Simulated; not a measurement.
# Collinear magnetic orders of Sr2YIrO6, part 2 of 3

Aim: find out whether Sr2YIrO6 carries moments, and which collinear order costs least.

Plane-wave spin-polarised DFT; first run at PBEsol with U = 2 eV on Ir d; each input names its own settings.

So far, largest site moment (μB): step 2 (order 1, typed as ferro ++) 0.810.

## Step 3: Run 2 (antiferro q=(1/2,0,0) +−+−)

Level of this step: PBEsol with U = 2 eV on Ir d; plane-wave spin-polarised DFT, collinear, default PAW files, self-consistent single point.

Wavevectors q are in fractions of the reciprocal vectors of the first cell as typed.

Now an order with opposed moments, at the same cutoff and smearing.

To compare like with like, the orbital state of the lowest run so far is carried over.

The cell is doubled to 40 atoms to hold this order.

Contents of input.yaml:

```yaml
crystal:
  lattice:
    - [11.649772, 0.0, 0.0]
    - [0.0, 5.87991, 0.0]
    - [-5.76924, 0.0, 8.270439]
  atoms:
    - { symbol: Sr, position: [0.37065, 0.9641, 0.749209] }
    - { symbol: Sr, position: [0.87065, 0.9641, 0.749209] }
    - { symbol: Sr, position: [0.12935, 0.4641, 0.750791] }
    - { symbol: Sr, position: [0.62935, 0.4641, 0.750791] }
    - { symbol: Sr, position: [0.12935, 0.0359, 0.250791] }
    - { symbol: Sr, position: [0.62935, 0.0359, 0.250791] }
    - { symbol: Sr, position: [0.37065, 0.5359, 0.249209] }
    - { symbol: Sr, position: [0.87065, 0.5359, 0.249209] }
    - { symbol: "Y", position: [0.0, 0.5, 0.0] }
    - { symbol: "Y", position: [0.5, 0.5, 0.0] }
    - { symbol: "Y", position: [0.0, 0.0, 0.5] }
    - { symbol: "Y", position: [0.5, 0.0, 0.5] }
    - { symbol: Ir, position: [0.25, 0.0, 0.0], spin: 1.0 }
    - { symbol: Ir, position: [0.75, 0.0, 0.0], spin: -1.0 }
    - { symbol: Ir, position: [0.25, 0.5, 0.5], spin: 1.0 }
    - { symbol: Ir, position: [0.75, 0.5, 0.5], spin: -1.0 }
    - { symbol: O, position: [0.4035915, 0.518149, 0.734753] }
    - { symbol: O, position: [0.9035915, 0.518149, 0.734753] }
    - { symbol: O, position: [0.0964085, 0.018149, 0.765247] }
    - { symbol: O, position: [0.5964085, 0.018149, 0.765247] }
    - { symbol: O, position: [0.0964085, 0.481851, 0.265247] }
    - { symbol: O, position: [0.5964085, 0.481851, 0.265247] }
    - { symbol: O, position: [0.4035915, 0.981851, 0.234753] }
    - { symbol: O, position: [0.9035915, 0.981851, 0.234753] }
    - { symbol: O, position: [0.328524, 0.772219, 0.460586] }
    - { symbol: O, position: [0.828524, 0.772219, 0.460586] }
    - { symbol: O, position: [0.171476, 0.272219, 0.039414] }
    - { symbol: O, position: [0.671476, 0.272219, 0.039414] }
    - { symbol: O, position: [0.171476, 0.227781, 0.539414] }
    - { symbol: O, position: [0.671476, 0.227781, 0.539414] }
    - { symbol: O, position: [0.328524, 0.727781, 0.960586] }
    - { symbol: O, position: [0.828524, 0.727781, 0.960586] }
    - { symbol: O, position: [0.3669455, 0.199585, 0.962542] }
    - { symbol: O, position: [0.8669455, 0.199585, 0.962542] }
    - { symbol: O, position: [0.1330545, 0.699585, 0.537458] }
    - { symbol: O, position: [0.6330545, 0.699585, 0.537458] }
    - { symbol: O, position: [0.1330545, 0.800415, 0.037458] }
    - { symbol: O, position: [0.6330545, 0.800415, 0.037458] }
    - { symbol: O, position: [0.3669455, 0.300415, 0.462542] }
    - { symbol: O, position: [0.8669455, 0.300415, 0.462542] }
magnetization:
  spin_polarized: true
kpoints:
  mp_grid: { grid: [3, 6, 4] }
hamiltonian:
  xc: pbesol
  hubbard:
    occupation_matrices:
      a6_more:
        matrix:
          - [0.5662, 0.1681, -0.0395, -0.0189, 0.009]
          - [0.1681, 0.9234, 0.0121, 0.0023, -0.0197]
          - [-0.0395, 0.0121, 0.9606, -0.0341, -0.1026]
          - [-0.0189, 0.0023, -0.0341, 0.9455, -0.136]
          - [0.009, -0.0197, -0.1026, -0.136, 0.5639]
      a6_less:
        matrix:
          - [0.4961, 0.0504, -0.0355, 0.0164, -0.0002]
          - [0.0504, 0.5802, -0.0334, 0.044, -0.0144]
          - [-0.0355, -0.0334, 0.7092, -0.1022, -0.0299]
          - [0.0164, 0.044, -0.1022, 0.628, -0.0324]
          - [-0.0002, -0.0144, -0.0299, -0.0324, 0.492]
      a7_more:
        matrix:
          - [0.5662, 0.1681, 0.0395, -0.0189, -0.009]
          - [0.1681, 0.9234, -0.0121, 0.0023, 0.0197]
          - [0.0395, -0.0121, 0.9606, 0.0341, -0.1026]
          - [-0.0189, 0.0023, 0.0341, 0.9455, 0.136]
          - [-0.009, 0.0197, -0.1026, 0.136, 0.5639]
      a7_less:
        matrix:
          - [0.4961, 0.0504, 0.0355, 0.0164, 0.0002]
          - [0.0504, 0.5802, 0.0334, 0.044, 0.0144]
          - [0.0355, 0.0334, 0.7092, 0.1022, -0.0299]
          - [0.0164, 0.044, 0.1022, 0.628, 0.0324]
          - [0.0002, 0.0144, -0.0299, 0.0324, 0.492]
    sites:
      - { site: 12, l: d, u_eff: 2.0, starting_ns: [{ spin: up, occupation_matrix: a6_more }, { spin: down, occupation_matrix: a6_less }] }
      - { site: 13, l: d, u_eff: 2.0, starting_ns: [{ spin: up, occupation_matrix: a6_less }, { spin: down, occupation_matrix: a6_more }] }
      - { site: 14, l: d, u_eff: 2.0, starting_ns: [{ spin: up, occupation_matrix: a7_more }, { spin: down, occupation_matrix: a7_less }] }
      - { site: 15, l: d, u_eff: 2.0, starting_ns: [{ spin: up, occupation_matrix: a7_less }, { spin: down, occupation_matrix: a7_more }] }
    projectors: ortho-atomic
scf:
  occupations: { method: fermi_dirac, width: 0.02 }
  lower_state_search: "off"
checkpoint:
  write: ground.run
  compress: false
  write_wavefunctions: false
  write_every: 100000
```

Run with:

```sh
$ dft run input.yaml --threads 32 --pin off --max-ram 143360MiB --backend cuda --events-out ev --progress --plain --runs-dir out
```

Numbers of over 12 decimals in the logs are rounded to 6 here.

The log of the run:

```text
[...]
Crystal: 40 atoms, lattice volume = 566.522 Å³
Basis set: ecut = 420 eV, 11067 PW (Γ)
Bands: 210, of which v1, the nominal top of the filled ones, is band 168 counted from 1 (167 counted from 0)
Symmetry: 4 space group operations
[...]
k-points: 28 of 72
[...]
Starting moments: Σ|m| = 4 μB on 4 of 40 sites
Starting magnetic order: antiferromagnet; a translation exchanges its spin sublattices: spin-degenerate at every k-point
[...]
the translation (0.5, 0, 0) carries every atom to within crystal.symmetry.tolerance of an atom of its element with the starting moment reversed, but both spin channels are solved: the dense algebra is the device's
SCF iter   1: F=—  HF=-103822.901986 eV  |F-HF|=—  |Δ(HF+E_count)|=         —  Δρ=4.63e-2 (↑4.63e-2 ↓4.63e-2)  dr2=9.39e1  dr2_m=1.08e0  M=0.000 μB ∫|m|=7.101 μB  β_m=1.00  ethr=3.10e-3  ⟨swp⟩=7.8  Hψ=55900  notcnv=0  defer=534
[...]
SCF iter   2: F=—  HF=-103812.669636 eV  |F-HF|=—  |Δ(HF+E_count)|=    1.02e1  Δρ=2.86e-2 (↑2.86e-2 ↓2.86e-2)  dr2=4.02e1  dr2_m=5.00e-2  M=0.000 μB ∫|m|=7.666 μB  β_m=1.00  ethr=3.10e-3  ⟨swp⟩=3.0  Hψ=18841  notcnv=0  defer=1762
[...]
SCF iter   8: F=—  HF=-103803.469173 eV  |F-HF|=—  |Δ(HF+E_count)|=   8.65e-3  Δρ=1.43e-3 (↑1.43e-3 ↓1.43e-3)  dr2=2.81e-3  dr2_m=9.58e-3  M=-0.000 μB ∫|m|=7.603 μB  β_m=0.30  ethr=4.09e-6  ⟨swp⟩=2.0  Hψ=17406  notcnv=0  defer=1726
[...]
SCF iter  13: F=—  HF=-103803.491819 eV  |F-HF|=—  |Δ(HF+E_count)|=   2.22e-3  Δρ=2.12e-4 (↑2.12e-4 ↓2.12e-4)  dr2=3.18e-4  dr2_m=9.32e-5  M=-0.000 μB ∫|m|=7.605 μB  β_m=0.98  ethr=2.97e-7  ⟨swp⟩=3.0  Hψ=23335  notcnv=0  defer=1726
[...]
SCF iter  20: F=—  HF=-103803.492440 eV  |F-HF|=—  |Δ(HF+E_count)|=   1.82e-7  Δρ=3.92e-6 (↑3.92e-6 ↓3.91e-6)  dr2=6.23e-7  dr2_m=2.05e-8  M=0.000 μB ∫|m|=7.603 μB  β_m=0.88  ethr=3.38e-9  ⟨swp⟩=2.0  Hψ=19442  notcnv=0  defer=1726
[...]
SCF iter  22: F=-103803.492440 eV  HF=-103803.492440 eV  |F-HF|=3.81e-9  |Δ(HF+E_count)|=   9.37e-9  Δρ=8.99e-7 (↑8.89e-7 ↓8.99e-7)  dr2=1.60e-8  dr2_m=1.39e-9  M=0.000 μB ∫|m|=7.603 μB  ethr=2.98e-11  ⟨swp⟩=3.0  Hψ=23322  notcnv=0
SCF 1 converged in 22 iterations: F = -103803.492440 eV  dr2 = 1.60e-8
[...]
SCF converged after 22 iterations
Magnetization: 0.0000 μB (168.0000 up, 168.0000 down)
Absolute magnetization: 7.6134 μB (∫|ρ↑−ρ↓|, with the PAW one-centre terms)
[...]
Per-site moments (μB) at R_I (Å): [(0.00225492, 1.056317), (-0.00225492, 1.056317), (0.00225492, 1.056317), (-0.00225492, 1.056317), (0.00225492, 1.056317), (-0.00225492, 1.056317), (0.00225492, 1.056317), (-0.00225492, 1.056317), (5.5467063607482424e-9, 0.921410), (5.546706211355716e-9, 0.921410), (5.546706310997323e-9, 0.921410), (5.5467062295004145e-9, 0.921410), (0.794465, 0.821363), (-0.794465, 0.821363), (0.794465, 0.821363), ( [...]
Free energy (F): -103803.492440 eV
[...]
Internal energy: -103803.489985 eV  (E = F + TS)
E sigma→0 (E₀):  -103803.491212 eV
Entropy (-TS):   -0.002455 eV (-0.061 meV/atom)
Fermi energy:    10.006543 eV
[...]
--- Specified on-site occupations, and those of the state reported ---
  electrons in the specified blocks: 27.4604 specified, 27.3983 found
  site 12 (l=d) ↓: largest change of an orbital's occupation 0.1646; electrons 2.9055 specified, 2.9024 found; spectral distance 0.1525
[...]
site 13 (l=d) ↑: largest change of an orbital's occupation 0.1646; electrons 2.9055 specified, 2.9024 found; spectral distance 0.1525
[...]
Occupation matrices written to <dir>
```

Wall time 4.5 s (1 × NVIDIA GB200 with 32 threads of Arm Neoverse V2, shared host); peak memory 2.3 GiB.

Site moment by element, in μB:

| element | atoms | mean | spread (r.m.s.) | least | largest |
| --- | --- | --- | --- | --- | --- |
| Sr | 8 | 0.000 | 0.002 | -0.002 | 0.002 |
| Y | 4 | 0.000 | 0.000 | 0.000 | 0.000 |
| Ir | 4 | 0.000 | 0.794 | -0.794 | 0.794 |
| O | 24 | 0.000 | 0.101 | -0.113 | 0.113 |

The atoms farthest from the mean of their element:

| atom | x, y, z (Å) | site moment (μB) |
| --- | --- | --- |
| Ir13 | 2.91, 0.00, 0.00 | 0.794 |
| Ir14 | 8.74, 0.00, 0.00 | -0.794 |
| Ir15 | 0.03, 2.94, 4.14 | 0.794 |
| Ir16 | 5.85, 2.94, 4.14 | -0.794 |
| O36 | 4.27, 4.11, 4.45 | -0.113 |
| O35 | -1.55, 4.11, 4.45 | 0.113 |
| O34 | 4.55, 1.17, 7.96 | -0.113 |
| O33 | -1.28, 1.17, 7.96 | 0.113 |

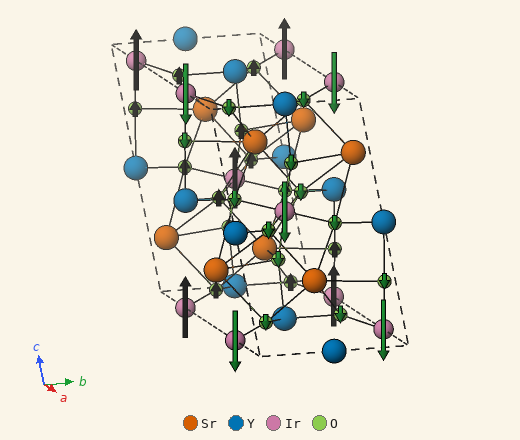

Site moment as arrows, the longest 0.794 μB. Up and down stand for the sign. Arrows give size and sign along the axis of quantisation, drawn up and down the page. Each arrow also spans its atom, so small moments look longer than they are. The two directions have two colours. Bonds to atoms that aren't drawn are left out. Some periodic images of atoms are drawn too.

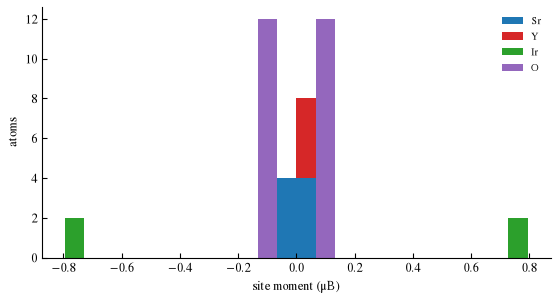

Site moment as a stacked histogram.

The run ends antiferromagnetic, with moments up to 0.794 μB, 1.39 meV an atom above the first run in free energy.

## Step 4: Run 3 (antiferro q=(0,0,1/2) +−+−)

A self-consistent run from these starting moments shows which magnetic state they lead to.

To compare like with like, the orbital state of the lowest run so far is carried over.

The cell is doubled to 40 atoms to hold this order.

This run holds the same structure in another cell (a 11.650 → 5.825 Å, c 10.084 → 20.168 Å).

input.yaml, the sections that differ from step 3:

```yaml
crystal:
  lattice:
    - [5.824886, 0.0, 0.0]
    - [0.0, 5.87991, 0.0]
    - [-11.53848, 0.0, 16.540878]
  atoms:
    - { symbol: Sr, position: [0.7413, 0.9641, 0.3746045] }
    - { symbol: Sr, position: [0.7413, 0.9641, 0.8746045] }
    - { symbol: Sr, position: [0.2587, 0.4641, 0.3753955] }
    - { symbol: Sr, position: [0.2587, 0.4641, 0.8753955] }
    - { symbol: Sr, position: [0.2587, 0.0359, 0.1253955] }
    - { symbol: Sr, position: [0.2587, 0.0359, 0.6253955] }
    - { symbol: Sr, position: [0.7413, 0.5359, 0.1246045] }
    - { symbol: Sr, position: [0.7413, 0.5359, 0.6246045] }
    - { symbol: "Y", position: [0.0, 0.5, 0.0] }
    - { symbol: "Y", position: [0.0, 0.5, 0.5] }
    - { symbol: "Y", position: [0.0, 0.0, 0.25] }
    - { symbol: "Y", position: [0.0, 0.0, 0.75] }
    - { symbol: Ir, position: [0.5, 0.0, 0.0], spin: 1.0 }
    - { symbol: Ir, position: [0.5, 0.0, 0.5], spin: -1.0 }
    - { symbol: Ir, position: [0.5, 0.5, 0.25], spin: 1.0 }
    - { symbol: Ir, position: [0.5, 0.5, 0.75], spin: -1.0 }
    - { symbol: O, position: [0.807183, 0.518149, 0.3673765] }
    - { symbol: O, position: [0.807183, 0.518149, 0.8673765] }
    - { symbol: O, position: [0.192817, 0.018149, 0.3826235] }
    - { symbol: O, position: [0.192817, 0.018149, 0.8826235] }
    - { symbol: O, position: [0.192817, 0.481851, 0.1326235] }
    - { symbol: O, position: [0.192817, 0.481851, 0.6326235] }
    - { symbol: O, position: [0.807183, 0.981851, 0.1173765] }
    - { symbol: O, position: [0.807183, 0.981851, 0.6173765] }
    - { symbol: O, position: [0.657048, 0.772219, 0.230293] }
    - { symbol: O, position: [0.657048, 0.772219, 0.730293] }
    - { symbol: O, position: [0.342952, 0.272219, 0.019707] }
    - { symbol: O, position: [0.342952, 0.272219, 0.519707] }
    - { symbol: O, position: [0.342952, 0.227781, 0.269707] }
    - { symbol: O, position: [0.342952, 0.227781, 0.769707] }
    - { symbol: O, position: [0.657048, 0.727781, 0.480293] }
    - { symbol: O, position: [0.657048, 0.727781, 0.980293] }
    - { symbol: O, position: [0.733891, 0.199585, 0.481271] }
    - { symbol: O, position: [0.733891, 0.199585, 0.981271] }
    - { symbol: O, position: [0.266109, 0.699585, 0.268729] }
    - { symbol: O, position: [0.266109, 0.699585, 0.768729] }
    - { symbol: O, position: [0.266109, 0.800415, 0.018729] }
    - { symbol: O, position: [0.266109, 0.800415, 0.518729] }
    - { symbol: O, position: [0.733891, 0.300415, 0.231271] }
    - { symbol: O, position: [0.733891, 0.300415, 0.731271] }
kpoints:
  mp_grid: { grid: [6, 6, 2] }
# magnetization, hamiltonian, scf, checkpoint: as in step 3
```

The log of the run:

```text
[...]
Crystal: 40 atoms, lattice volume = 566.522 Å³
Basis set: ecut = 420 eV, 11059 PW (Γ)
Bands: 210, of which v1, the nominal top of the filled ones, is band 168 counted from 1 (167 counted from 0)
Symmetry: 2 space group operations
[...]
k-points: 32 of 72 (time reversal used)
[...]
Free energy (F): -103803.485791 eV
[...]
Internal energy: -103803.480408 eV  (E = F + TS)
E sigma→0 (E₀):  -103803.483100 eV
Entropy (-TS):   -0.005382 eV (-0.135 meV/atom)
Fermi energy:    9.983109 eV
[...]
--- Specified on-site occupations, and those of the state reported ---
  electrons in the specified blocks: 27.4604 specified, 27.4038 found
[...]
Occupation matrices written to <dir>
[key lines of the parts left out:]
SCF converged after 22 iterations
Magnetization: -0.0000 μB (168.0000 up, 168.0000 down)
```

The job ended after 6.4 s (1 × NVIDIA GB200 with 32 threads; peak memory 2.4 GiB).

Site moment by element, in μB:

| element | atoms | mean | spread (r.m.s.) | least | largest |
| --- | --- | --- | --- | --- | --- |
| Sr | 8 | 0.000 | 0.004 | -0.006 | 0.006 |
| Y | 4 | 0.000 | 0.001 | -0.001 | 0.001 |
| Ir | 4 | 0.000 | 0.800 | -0.800 | 0.800 |
| O | 24 | 0.000 | 0.106 | -0.121 | 0.121 |

The atoms farthest from the mean of their element:

| atom | x, y, z (Å) | site moment (μB) |
| --- | --- | --- |
| Ir13 | 2.91, 0.00, 0.00 | 0.800 |
| Ir14 | -2.86, 0.00, 8.27 | -0.800 |
| Ir15 | 0.03, 2.94, 4.14 | 0.800 |
| Ir16 | -5.74, 2.94, 12.41 | -0.800 |
| O37 | 1.33, 4.71, 0.31 | 0.121 |
| O39 | 1.61, 1.77, 3.83 | 0.121 |
| O38 | -4.44, 4.71, 8.58 | -0.121 |
| O40 | -4.16, 1.77, 12.10 | -0.121 |

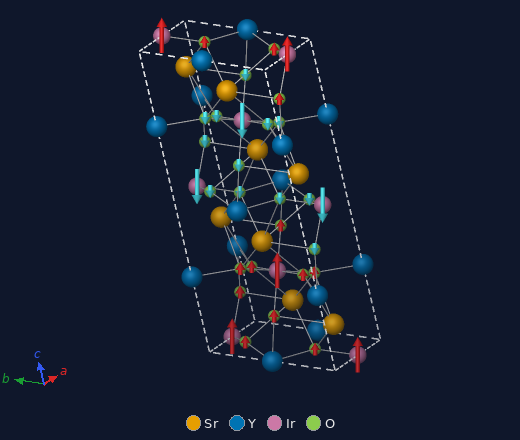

Site moment as arrows, the longest 0.800 μB. Up and down stand for the sign. Arrows give size and sign along the axis of quantisation, drawn up and down the page. Each arrow also spans its atom, so small moments look longer than they are. The two directions have two colours. Bonds to atoms that aren't drawn are left out. Some periodic images of atoms are drawn too.

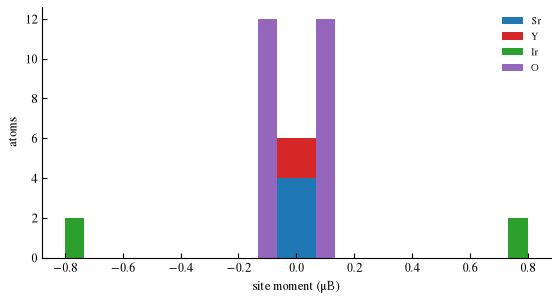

Site moment as a stacked histogram.

The run ends antiferromagnetic, with moments up to 0.800 μB, 1.56 meV an atom above the first run in free energy.

## Step 5: Run 4 (antiferro q=(0,1/2,0) +−+−)

To compare like with like, the orbital state of the lowest run so far is carried over.

This order needs a doubled cell of 40 atoms.

This run holds the same structure in another cell (b 5.880 → 11.760 Å, c 20.168 → 10.084 Å).

input.yaml, the sections that differ from step 4:

```yaml
crystal:
  lattice:
    - [5.824886, 0.0, 0.0]
    - [0.0, 11.75982, 0.0]
    - [-5.76924, 0.0, 8.270439]
  atoms:
    - { symbol: Sr, position: [0.7413, 0.48205, 0.749209] }
    - { symbol: Sr, position: [0.7413, 0.98205, 0.749209] }
    - { symbol: Sr, position: [0.2587, 0.23205, 0.750791] }
    - { symbol: Sr, position: [0.2587, 0.73205, 0.750791] }
    - { symbol: Sr, position: [0.2587, 0.01795, 0.250791] }
    - { symbol: Sr, position: [0.2587, 0.51795, 0.250791] }
    - { symbol: Sr, position: [0.7413, 0.26795, 0.249209] }
    - { symbol: Sr, position: [0.7413, 0.76795, 0.249209] }
    - { symbol: "Y", position: [0.0, 0.25, 0.0] }
    - { symbol: "Y", position: [0.0, 0.75, 0.0] }
    - { symbol: "Y", position: [0.0, 0.0, 0.5] }
    - { symbol: "Y", position: [0.0, 0.5, 0.5] }
    - { symbol: Ir, position: [0.5, 0.0, 0.0], spin: 1.0 }
    - { symbol: Ir, position: [0.5, 0.5, 0.0], spin: -1.0 }
    - { symbol: Ir, position: [0.5, 0.25, 0.5], spin: 1.0 }
    - { symbol: Ir, position: [0.5, 0.75, 0.5], spin: -1.0 }
    - { symbol: O, position: [0.807183, 0.2590745, 0.734753] }
    - { symbol: O, position: [0.807183, 0.7590745, 0.734753] }
    - { symbol: O, position: [0.192817, 0.0090745, 0.765247] }
    - { symbol: O, position: [0.192817, 0.5090745, 0.765247] }
    - { symbol: O, position: [0.192817, 0.2409255, 0.265247] }
    - { symbol: O, position: [0.192817, 0.7409255, 0.265247] }
    - { symbol: O, position: [0.807183, 0.4909255, 0.234753] }
    - { symbol: O, position: [0.807183, 0.9909255, 0.234753] }
    - { symbol: O, position: [0.657048, 0.3861095, 0.460586] }
    - { symbol: O, position: [0.657048, 0.8861095, 0.460586] }
    - { symbol: O, position: [0.342952, 0.1361095, 0.039414] }
    - { symbol: O, position: [0.342952, 0.6361095, 0.039414] }
    - { symbol: O, position: [0.342952, 0.1138905, 0.539414] }
    - { symbol: O, position: [0.342952, 0.6138905, 0.539414] }
    - { symbol: O, position: [0.657048, 0.3638905, 0.960586] }
    - { symbol: O, position: [0.657048, 0.8638905, 0.960586] }
    - { symbol: O, position: [0.733891, 0.0997925, 0.962542] }
    - { symbol: O, position: [0.733891, 0.5997925, 0.962542] }
    - { symbol: O, position: [0.266109, 0.3497925, 0.537458] }
    - { symbol: O, position: [0.266109, 0.8497925, 0.537458] }
    - { symbol: O, position: [0.266109, 0.4002075, 0.037458] }
    - { symbol: O, position: [0.266109, 0.9002075, 0.037458] }
    - { symbol: O, position: [0.733891, 0.1502075, 0.462542] }
    - { symbol: O, position: [0.733891, 0.6502075, 0.462542] }
kpoints:
  mp_grid: { grid: [6, 3, 4] }
# magnetization, hamiltonian, scf, checkpoint: as in step 4
```

The log of the run:

```text
[...]
Crystal: 40 atoms, lattice volume = 566.522 Å³
Basis set: ecut = 420 eV, 11031 PW (Γ)
Bands: 210, of which v1, the nominal top of the filled ones, is band 168 counted from 1 (167 counted from 0)
Symmetry: 2 space group operations
[...]
k-points: 28 of 72 (time reversal used)
[...]
Free energy (F): -103803.457248 eV
[...]
Internal energy: -103803.456170 eV  (E = F + TS)
E sigma→0 (E₀):  -103803.456709 eV
Entropy (-TS):   -0.001078 eV (-0.027 meV/atom)
Fermi energy:    10.000591 eV
[...]
--- Specified on-site occupations, and those of the state reported ---
  electrons in the specified blocks: 27.4604 specified, 27.3868 found
[...]
Occupation matrices written to <dir>
[key lines of the parts left out:]
SCF converged after 25 iterations
Magnetization: -0.0000 μB (168.0000 up, 168.0000 down)
```

Run time: 6.6 s. Hardware: 1 × NVIDIA GB200 with 32 threads; peak memory 2.4 GiB.

The run ends antiferromagnetic, with moments up to 0.792 μB, 2.27 meV an atom above the first run in free energy.

[end of part 2 of 3]

[Logs and program files are shortened in this print: banners, set-up blocks, solver, clock and traceback lines can be left out without a mark of their own.]

[Logs are printed without paths, hosts, clocks, repeated set-up lines and the standing remarks that a program may print on its own settings, such as how far it seeks lower states.]

[Hosts, paths, dates, database ids (printed as entryN), source tags and the programs' standing remarks are cut or masked in the printed files.]

[Where a cell is said to come from a database of computed structures, the database is the Materials Project.]
